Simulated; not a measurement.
# MnSb: which magnetic order is lowest

Does MnSb prefer parallel or opposed moments?

Calculated with an electronic-structure code; PBE; plane-wave spin-polarised DFT, collinear, default PAW files, self-consistent single point.

The database entry behind the starting cell differs from later determinations by our own check (a about 0.5 % long), so it need not match the best structure at ambient conditions.

**1. The structure**

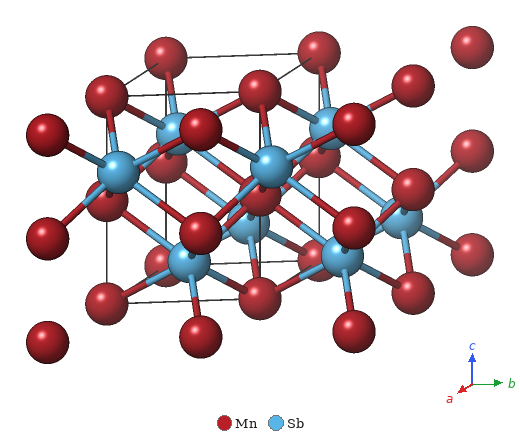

The cell as given, slightly off an axis (manganese red, antimony blue). 2×2×1 cells are drawn. Bonds to atoms that aren't drawn are left out. Some periodic images of atoms are drawn too.

Coordinates:

```cif
data_structure
_symmetry_space_group_name_H-M 'P6_3/mmc'
_symmetry_Int_Tables_number 194
_cell_length_a 4.1500
_cell_length_b 4.1500
_cell_length_c 5.7800
_cell_angle_alpha 90.000
_cell_angle_beta 90.000
_cell_angle_gamma 120.000
_cell_volume 86.21
loop_
_atom_site_label
_atom_site_type_symbol
_atom_site_symmetry_multiplicity
_atom_site_Wyckoff_symbol
_atom_site_fract_x
_atom_site_fract_y
_atom_site_fract_z
_atom_site_occupancy
Mn1 Mn 2 a 0.00000 0.00000 0.00000 1
Sb1 Sb 2 c 0.33333 0.66667 0.25000 1
```

**2. Run 1 (ferro ++)**

A self-consistent run from these starting moments shows which magnetic state they lead to.

All moments start parallel, the simplest order.

input.yaml

```yaml
crystal:
  lattice:
    - [4.15, 0.0, 0.0]
    - [-2.075, 3.5940054257, 0.0]
    - [0.0, 0.0, 5.78]
  atoms:
    - { symbol: Mn, position: [0.0, 0.0, 0.0], spin: 3.5 }
    - { symbol: Mn, position: [0.0, 0.0, 0.5], spin: 3.5 }
    - { symbol: Sb, position: [0.3333333333, 0.6666666667, 0.25] }
    - { symbol: Sb, position: [0.6666666667, 0.3333333333, 0.75] }
magnetization:
  spin_polarized: true
kpoints:
  mp_grid: { grid: [12, 12, 8] }
hamiltonian:
  xc: pbe
scf:
  occupations: { method: fermi_dirac, width: 0.15 }
  lower_state_search: "off"
checkpoint:
  write: ground.run
  compress: false
  write_wavefunctions: false
  write_every: 100000
```

Command:

```console
dft run input.yaml --threads 2 --pin off --max-ram 5120MiB --backend cpu --events-out ev --progress --plain --runs-dir out
```

Numbers of over 12 decimals in the logs are rounded to 6 here.

Log:

```text
band count auto-derived: 42 (N_el = 60.0; filled up to band 30; 41 by the electrons, moments and atoms)
Engine: dft, aarch64-unknown-linux-gnu
Pseudopotentials: kind: paw
Pseudopotential: Mn, paw, valence charge 15, recommended cutoff 420 eV (normal), Mn.paw
Pseudopotential: Sb, paw, valence charge 15, recommended cutoff 420 eV (normal), Sb.paw
Functional definition: PBE
  parameter kappa = 0.804
  parameter beta = 0.066725
  exchange = pbe_x(kappa = kappa, mu = beta*pi^2/3)
  correlation = pbe_c(beta = beta)
Crystal: 4 atoms, lattice volume = 86.209 Å³
Basis set: ecut = 420 eV, 1657 PW (Γ)
Bands: 42, of which v1, the nominal top of the filled ones, is band 30 counted from 1 (29 counted from 0)
Symmetry: 24 space group operations
Space group: P63/mmc (ITA 194), of the structure as read, at distance tolerance 4.4e-5 Å
Magnetic group: BNS 194.263 (UNI 1493), of the structure as read, at distance tolerance 4.4e-5 Å
k-points: 95 of 1152
Non-local potential: Mn, projectors of the file, l = 0: 3, l = 1: 2, l = 2: 3, l = 3: 1
Non-local potential: Sb, projectors of the file, l = 0: 2, l = 1: 2, l = 2: 2, l = 3: 2
PAW form: soft (Blöchl's): semilocal exchange-correlation on the pseudo side does not see the compensation charge
PAW one-centre angular grid: Mn, 590 points (default); XC on 64 Gauss nodes
PAW one-centre angular grid: Sb, 590 points (default); XC on 64 Gauss nodes
Initial density: superposition of atomic densities (chi_scale 0.1, normalization cell)
Starting moments: Σ|m| = 7 μB on 2 of 4 sites
Initial wavefunctions: pseudopotential atomic-orbital guess
Functional: x = pbe(κ = 0.804, μ = 0.219515), c = pbe(β = 0.066725)
SCF iter   1: F=—  HF=-20767.504092 eV  |F-HF|=—  |Δ(HF+E_count)|=         —  Δρ=4.45e-2 (↑3.60e-2 ↓4.45e-2)  dr2=7.16e0  dr2_m=8.96e-2  M=5.966 μB ∫|m|=6.722 μB  β_m=0.30  ethr=3.10e-3  ⟨swp⟩=7.8  Hψ=33214  notcnv=0  defer=14
preconditioner: auto → Kerker (q_TF=auto, 2.568 Å⁻¹)  [metal: Δε(μ)=0.004 eV  Ē_g=7.769 eV  σ=0.150 eV  W_gap=0.01  n_scr=22 (ndim 8)  ℏωp=19.6 eV  f_vac=0.000  D(μ)=3.32/eV (n_scr^D=22)]
spin=Collinear: Kerker preconditioning applied to the charge; magnetization (m = ρ↑ − ρ↓) channel mixes plain (no charge-response kernel on spin).
SCF iter   2: F=—  HF=-20766.810971 eV  |F-HF|=—  |Δ(HF+E_count)|=   6.93e-1  Δρ=1.39e-2 (↑1.21e-2 ↓1.39e-2)  dr2=4.94e-1  dr2_m=3.69e-2  M=6.427 μB ∫|m|=7.150 μB  β_m=0.30  ethr=3.10e-3  ⟨swp⟩=2.8  Hψ=13192  notcnv=0  defer=290
Mixer restart at iter 2: flushing history
spin-set hold released at iteration 2 (the charge has settled, or the pull on large starting moments outlasts its swing): the magnetisation degrees of freedom join the quasi-Newton model from the next iteration; the mixer history was flushed
SCF iter   3: F=—  HF=-20766.763964 eV  |F-HF|=—  |Δ(HF+E_count)|=   4.70e-2  Δρ=1.01e-2 (↑8.70e-3 ↓1.01e-2)  dr2=3.67e-1  dr2_m=2.37e-2  M=6.431 μB ∫|m|=7.193 μB  β_m=0.57  ethr=8.23e-4  ⟨swp⟩=2.0  Hψ=9965  notcnv=0  defer=269
SCF iter   4: F=—  HF=-20766.739849 eV  |F-HF|=—  |Δ(HF+E_count)|=   2.41e-2  Δρ=1.03e-2 (↑5.88e-3 ↓1.03e-2)  dr2=1.58e-1  dr2_m=9.04e-3  M=6.565 μB ∫|m|=7.373 μB  β_m=0.55  ethr=6.12e-4  ⟨swp⟩=2.0  Hψ=10318  notcnv=0  defer=269
SCF iter   5: F=—  HF=-20766.722360 eV  |F-HF|=—  |Δ(HF+E_count)|=   1.75e-2  Δρ=4.06e-3 (↑2.43e-3 ↓4.06e-3)  dr2=1.47e-2  dr2_m=6.38e-3  M=6.600 μB ∫|m|=7.459 μB  β_m=0.77  ethr=2.64e-4  ⟨swp⟩=2.2  Hψ=13117  notcnv=0  defer=255
SCF iter   6: F=—  HF=-20766.723281 eV  |F-HF|=—  |Δ(HF+E_count)|=   9.21e-4  Δρ=1.52e-3 (↑1.52e-3 ↓8.97e-4)  dr2=5.11e-3  dr2_m=9.53e-5  M=6.633 μB ∫|m|=7.511 μB  β_m=0.89  ethr=2.45e-5  ⟨swp⟩=1.7  Hψ=9471  notcnv=0  defer=249
SCF iter   7: F=—  HF=-20766.723134 eV  |F-HF|=—  |Δ(HF+E_count)|=   1.47e-4  Δρ=4.77e-4 (↑4.77e-4 ↓4.37e-4)  dr2=7.94e-4  dr2_m=3.02e-6  M=6.642 μB ∫|m|=7.520 μB  β_m=0.94  ethr=8.51e-6  ⟨swp⟩=1.1  Hψ=7758  notcnv=0  defer=247
SCF iter   8: F=—  HF=-20766.723135 eV  |F-HF|=—  |Δ(HF+E_count)|=   1.35e-6  Δρ=2.25e-4 (↑2.25e-4 ↓1.81e-4)  dr2=1.34e-4  dr2_m=8.29e-7  M=6.647 μB ∫|m|=7.524 μB  β_m=0.97  ethr=1.32e-6  ⟨swp⟩=2.1  Hψ=9621  notcnv=0  defer=247
SCF iter   9: F=—  HF=-20766.723136 eV  |F-HF|=—  |Δ(HF+E_count)|=   6.82e-7  Δρ=3.56e-5 (↑2.91e-5 ↓3.56e-5)  dr2=2.87e-6  dr2_m=4.80e-7  M=6.645 μB ∫|m|=7.523 μB  β_m=0.98  ethr=2.23e-7  ⟨swp⟩=1.9  Hψ=8901  notcnv=0  defer=247
SCF iter  10: F=—  HF=-20766.723144 eV  |F-HF|=—  |Δ(HF+E_count)|=   7.87e-6  Δρ=1.97e-5 (↑6.36e-6 ↓1.97e-5)  dr2=7.32e-7  dr2_m=6.96e-8  M=6.644 μB ∫|m|=7.522 μB  β_m=0.99  ethr=4.79e-9  ⟨swp⟩=2.0  Hψ=10073  notcnv=0  defer=247
SCF iter  11: F=-20766.723144 eV  HF=-20766.723144 eV  |F-HF|=2.80e-10  |Δ(HF+E_count)|=   3.67e-8  Δρ=2.30e-6 (↑1.35e-6 ↓2.30e-6)  dr2=1.07e-8  dr2_m=8.31e-10  M=6.644 μB ∫|m|=7.522 μB  ethr=1.67e-10  ⟨swp⟩=2.0  Hψ=20797  notcnv=0
SCF 1 converged in 11 iterations: F = -20766.723144 eV  dr2 = 1.07e-8
  greatest PAW one-centre occupation: 1.002 electrons in one spin orbital (limit 2), on the Mn atom at site 1 (counted from 0), in its partial waves of l = 1
SCF converged after 11 iterations
Magnetization: 6.6445 μB (33.3222 up, 26.6778 down)
Absolute magnetization: 7.5291 μB (∫|ρ↑−ρ↓|, with the PAW one-centre terms)
Spin contamination: 0.3303 ħ² per cell (⟨S²⟩ above its minimum at these occupations)
Per-site moments (μB) at R_I (Å): [(3.406455, 1.154179), (3.406455, 1.154179), (-0.125618, 1.154179), (-0.125618, 1.154179)]
Free energy (F): -20766.723144 eV
Harris-Foulkes:  -20766.723144 eV  (|F-HF|=2.80e-10)
Internal energy: -20766.539508 eV  (E = F + TS)
E sigma→0 (E₀):  -20766.631326 eV
Entropy (-TS):   -0.183636 eV (-45.909 meV/atom)
Fermi energy:    12.056086 eV
--- Per-component energies (eV) ---
  E_band       = -837.141356
  E_kinetic    = 1019.504129
  E_local      = -7410.955097  (includes V_loc(G=0)·N_el)
  E_nonlocal   = 1222.157445
  E_hartree    = 3208.397491
  E_xc         = -501.044675
  E_vxc        = -479.375249  (∫ρ·V_xc dr)
  E_paw        = -11762.424081  (= ΣΔE_a)
  E_vpaw       = -1605.263757  (= ΣTr[D̂ρ^β])
  E_aug_tail   = -0.000022  (compensation charges beyond the density's cutoff)
  E_ewald      = -6542.174698
  E_smearing   = -0.183636  (= −TS)
  E_closure    = -0.000000  (closes the sum)
  Σ components = -20766.723144   (vs F -20766.723144, Δ=0.00e0)
```

Elapsed: 40 s, on 2 threads of Arm Neoverse N1, shared host; peak memory 0.68 GiB; 77 s of CPU time.

The column dr2 measures how far the density is from self-consistency, as an energy; F and HF (Harris–Foulkes) agree once it is small.

Site moment by atom:

```tsv
atom	site moment (μB)
Mn1	3.41
Mn2	3.41
Sb3	-0.13
Sb4	-0.13
```

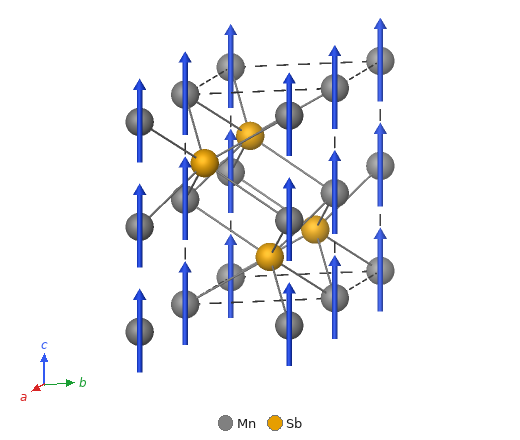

Site moment as arrows, the longest 3.41 μB. Up and down stand for the sign. Arrows give size and sign along the axis of quantisation, drawn up and down the page. Bonds to atoms that aren't drawn are left out. 2×1×1 cells are drawn. Some periodic images of atoms are drawn too.

The run ends ferromagnetic, with moments up to 3.41 μB.

**3. Order 2, typed as antiferro +−**

Now an order with opposed moments, at the same cutoff and smearing.

input.yaml: that of step 2 with these lines changed.

```diff
@@ -7,3 +7,3 @@
     - { symbol: Mn, position: [0.0, 0.0, 0.0], spin: 3.5 }
-    - { symbol: Mn, position: [0.0, 0.0, 0.5], spin: 3.5 }
+    - { symbol: Mn, position: [0.0, 0.0, 0.5], spin: -3.5 }
     - { symbol: Sb, position: [0.3333333333, 0.6666666667, 0.25] }
```

Log:

```text
[...]
Crystal: 4 atoms, lattice volume = 86.209 Å³
Basis set: ecut = 420 eV, 1657 PW (Γ)
Bands: 42, of which v1, the nominal top of the filled ones, is band 30 counted from 1 (29 counted from 0)
Symmetry: 12 space group operations
[...]
k-points: 131 of 1152
[...]
Starting moments: Σ|m| = 7 μB on 2 of 4 sites
Starting magnetic order: altermagnet, g-wave, bulk spin-momentum locking; spin-degenerate planes through Γ normal to [0 0 1], [1 -1 0], [1 2 0], [2 1 0] of the run's lattice
[...]
SCF iter   1: F=—  HF=-20767.311408 eV  |F-HF|=—  |Δ(HF+E_count)|=         —  Δρ=4.09e-2 (↑4.09e-2 ↓4.09e-2)  dr2=7.23e0  dr2_m=9.59e-2  M=-0.000 μB ∫|m|=6.549 μB  β_m=0.30  ethr=3.10e-3  ⟨swp⟩=6.4  Hψ=44250  notcnv=0  defer=228
[...]
SCF iter  12: F=-20766.543919 eV  HF=-20766.543919 eV  |F-HF|=4.25e-9  |Δ(HF+E_count)|=   1.94e-8  Δρ=3.29e-6 (↑2.53e-6 ↓3.29e-6)  dr2=2.22e-8  dr2_m=3.17e-9  M=0.000 μB ∫|m|=7.208 μB  ethr=1.67e-10  ⟨swp⟩=2.0  Hψ=29128  notcnv=0
SCF 1 converged in 12 iterations: F = -20766.543919 eV  dr2 = 2.22e-8
[...]
SCF converged after 12 iterations
Magnetization: 0.0000 μB (30.0000 up, 30.0000 down)
Absolute magnetization: 7.2131 μB (∫|ρ↑−ρ↓|, with the PAW one-centre terms)
[...]
Per-site moments (μB) at R_I (Å): [(3.331532, 1.154179), (-3.331529, 1.154179), (3.1747056277135894e-7, 1.154179), (3.1747056279154596e-7, 1.154179)]
Free energy (F): -20766.543919 eV
[...]
Internal energy: -20766.286534 eV  (E = F + TS)
E sigma→0 (E₀):  -20766.415226 eV
Entropy (-TS):   -0.257385 eV (-64.346 meV/atom)
Fermi energy:    12.031597 eV
[...]
```

It took 58 s on 2 threads; peak memory 0.83 GiB; 1.9 min of CPU time.

Site moment by atom:

```tsv
atom	site moment (μB)
Mn1	3.33
Mn2	-3.33
Sb3	0.00
Sb4	0.00
```

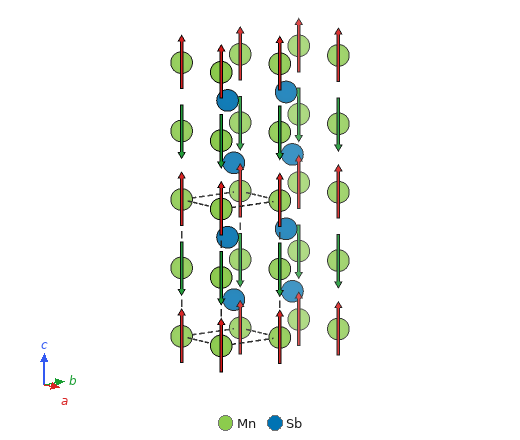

Site moment as arrows, the longest 3.33 μB. Up and down stand for the sign. Arrows give size and sign along the axis of quantisation, drawn up and down the page. The two directions have two colours. 1×2×2 cells are drawn. Some periodic images of atoms are drawn too.

The run ends antiferromagnetic, with moments up to 3.33 μB, 44.8 meV an atom above the first run in free energy.

**4. Start 3: antiferro q=(0,1/2,0) +−+−**

Wavevectors q are in fractions of the reciprocal vectors of the first cell as typed.

This order needs a doubled cell of 8 atoms.

input.yaml, the sections that differ from step 3:

```yaml
crystal:
  lattice:
    - [4.15, 0.0, 0.0]
    - [-4.15, 7.1880108514, 0.0]
    - [0.0, 0.0, 5.78]
  atoms:
    - { symbol: Mn, position: [0.0, 0.0, 0.0], spin: 3.5 }
    - { symbol: Mn, position: [0.0, 0.5, 0.0], spin: -3.5 }
    - { symbol: Mn, position: [0.0, 0.0, 0.5], spin: 3.5 }
    - { symbol: Mn, position: [0.0, 0.5, 0.5], spin: -3.5 }
    - { symbol: Sb, position: [0.3333333333, 0.3333333334, 0.25] }
    - { symbol: Sb, position: [0.3333333333, 0.8333333333, 0.25] }
    - { symbol: Sb, position: [0.6666666667, 0.1666666666, 0.75] }
    - { symbol: Sb, position: [0.6666666667, 0.6666666666, 0.75] }
kpoints:
  mp_grid: { grid: [12, 6, 8] }
# magnetization, hamiltonian, scf, checkpoint: as in step 3
```

Log:

```text
[...]
Crystal: 8 atoms, lattice volume = 172.419 Å³
Basis set: ecut = 420 eV, 3343 PW (Γ)
Bands: 82, of which v1, the nominal top of the filled ones, is band 60 counted from 1 (59 counted from 0)
Symmetry: 8 space group operations
[...]
k-points: 125 of 576
[...]
Starting moments: Σ|m| = 14 μB on 4 of 8 sites
[...]
Per-site moments (μB) at R_I (Å): [(3.238335, 1.154179), (-3.238331, 1.154179), (3.238335, 1.154179), (-3.238331, 1.154179), (0.031851, 1.154179), (-0.031852, 1.154179), (-0.031852, 1.154179), (0.031851, 1.154179)]
Free energy (F): -41533.119961 eV
[...]
Internal energy: -41532.679757 eV  (E = F + TS)
E sigma→0 (E₀):  -41532.899859 eV
Entropy (-TS):   -0.440205 eV (-55.026 meV/atom)
Fermi energy:    11.953865 eV
[...]
[key lines of the parts left out:]
SCF converged after 12 iterations
Magnetization: 0.0000 μB (60.0000 up, 60.0000 down)
```

It took 4.1 min on 2 threads; peak memory 2.1 GiB; 8.1 min of CPU time.

Site moment by atom:

```tsv
atom	site moment (μB)
Mn1	3.24
Mn2	-3.24
Mn3	3.24
Mn4	-3.24
Sb5	0.03
Sb6	-0.03
Sb7	-0.03
Sb8	0.03
```

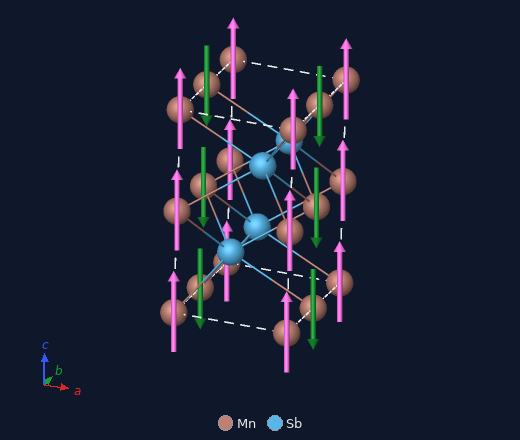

Site moment as arrows, the longest 3.24 μB. Up and down stand for the sign. Arrows give size and sign along the axis of quantisation, drawn up and down the page. The two directions have two colours. Bonds to atoms that aren't drawn are left out. Some periodic images of atoms are drawn too.

The run ends antiferromagnetic, with moments up to 3.24 μB, 40.8 meV an atom above the first run in free energy.

**5. Start 4: antiferro q=(0,1/2,0) +−−+**

The density is converged from the given moments; the state reached depends on that start.

The cell is doubled to 8 atoms to hold this order.

input.yaml: that of step 4 with these lines changed.

```diff
@@ -8,4 +8,4 @@
     - { symbol: Mn, position: [0.0, 0.5, 0.0], spin: -3.5 }
-    - { symbol: Mn, position: [0.0, 0.0, 0.5], spin: 3.5 }
-    - { symbol: Mn, position: [0.0, 0.5, 0.5], spin: -3.5 }
+    - { symbol: Mn, position: [0.0, 0.0, 0.5], spin: -3.5 }
+    - { symbol: Mn, position: [0.0, 0.5, 0.5], spin: 3.5 }
     - { symbol: Sb, position: [0.3333333333, 0.3333333334, 0.25] }
```

Log:

```text
[...]
Crystal: 8 atoms, lattice volume = 172.419 Å³
Basis set: ecut = 420 eV, 3343 PW (Γ)
Bands: 82, of which v1, the nominal top of the filled ones, is band 60 counted from 1 (59 counted from 0)
Symmetry: 8 space group operations
[...]
k-points: 125 of 576
[...]
Starting moments: Σ|m| = 14 μB on 4 of 8 sites
[...]
Free energy (F): -41533.099414 eV
[...]
Internal energy: -41532.663099 eV  (E = F + TS)
E sigma→0 (E₀):  -41532.881256 eV
Entropy (-TS):   -0.436314 eV (-54.539 meV/atom)
Fermi energy:    12.043051 eV
[...]
[key lines of the parts left out:]
SCF converged after 11 iterations
Magnetization: 0.0000 μB (60.0000 up, 60.0000 down)
```

Wall time 2 min (2 threads); peak memory 1.9 GiB; 3.9 min of CPU time.

The run ends antiferromagnetic, with moments up to 3.37 μB, 43.4 meV an atom above the first run in free energy.

(Continued in part 2 of 2.)

[Logs and program files are shortened in this print: banners, set-up blocks, solver, clock and traceback lines can be left out without a mark of their own.]

[Logs are printed without paths, hosts, clocks, repeated set-up lines and the standing remarks that a program may print on its own settings, such as how far it seeks lower states.]

[Hosts, paths, dates, database ids (printed as entryN), source tags and the programs' standing remarks are cut or masked in the printed files.]

[Where a cell is said to come from a database of computed structures, the database is the Materials Project.]
